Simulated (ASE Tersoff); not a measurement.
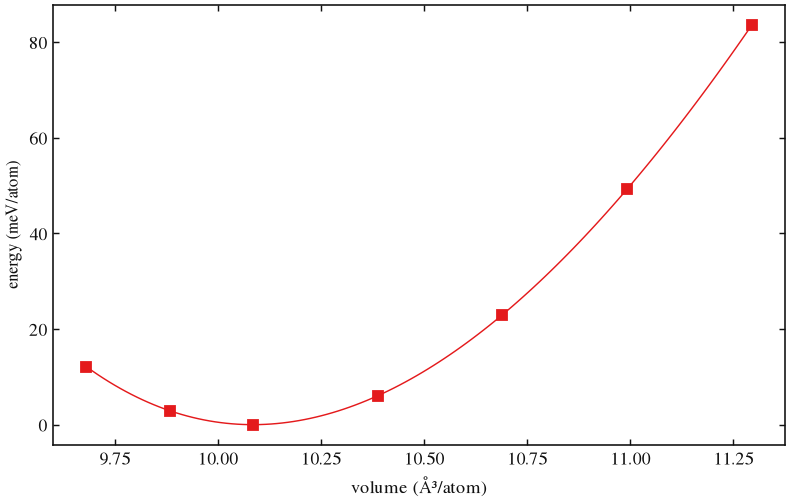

Plotted: energy against volume.

Method: interatomic potential or force field; energies at scaled volumes of the given cell, shape and fractions fixed unless a setting frees them, counted from the fit's minimum, third-order Birch-Murnaghan fit (ASE Tersoff ASE 3.29.0).

Question: For which of these solids was it computed?
A. Si, Fd-3m (No. 227)
B. SiC, P6_3mc (No. 186)
C. C, Fd-3m (No. 227)

Answer: B, SiC: energy from 0.00 meV/atom to 83.64 meV/atom, V0 10.09 Å³/atom, B0 224 GPa. The others give: C, energy from 0.00 meV/atom to 19.00 meV/atom, V0 6.054 Å³/atom, B0 369 GPa; Si, energy from 0.00 meV/atom to 10.66 meV/atom, V0 20 Å³/atom, B0 99.2 GPa.

For SiC, limits of the calculation: shape and atomic fractions are frozen while scaling, which makes layered, chain and framework solids too stiff.

Cost: 3 timed runs behind this took 0.69 to 1.1 s of wall time each, on one thread of various Arm Neoverse and Intel Xeon processors. The hosts were shared with other jobs.
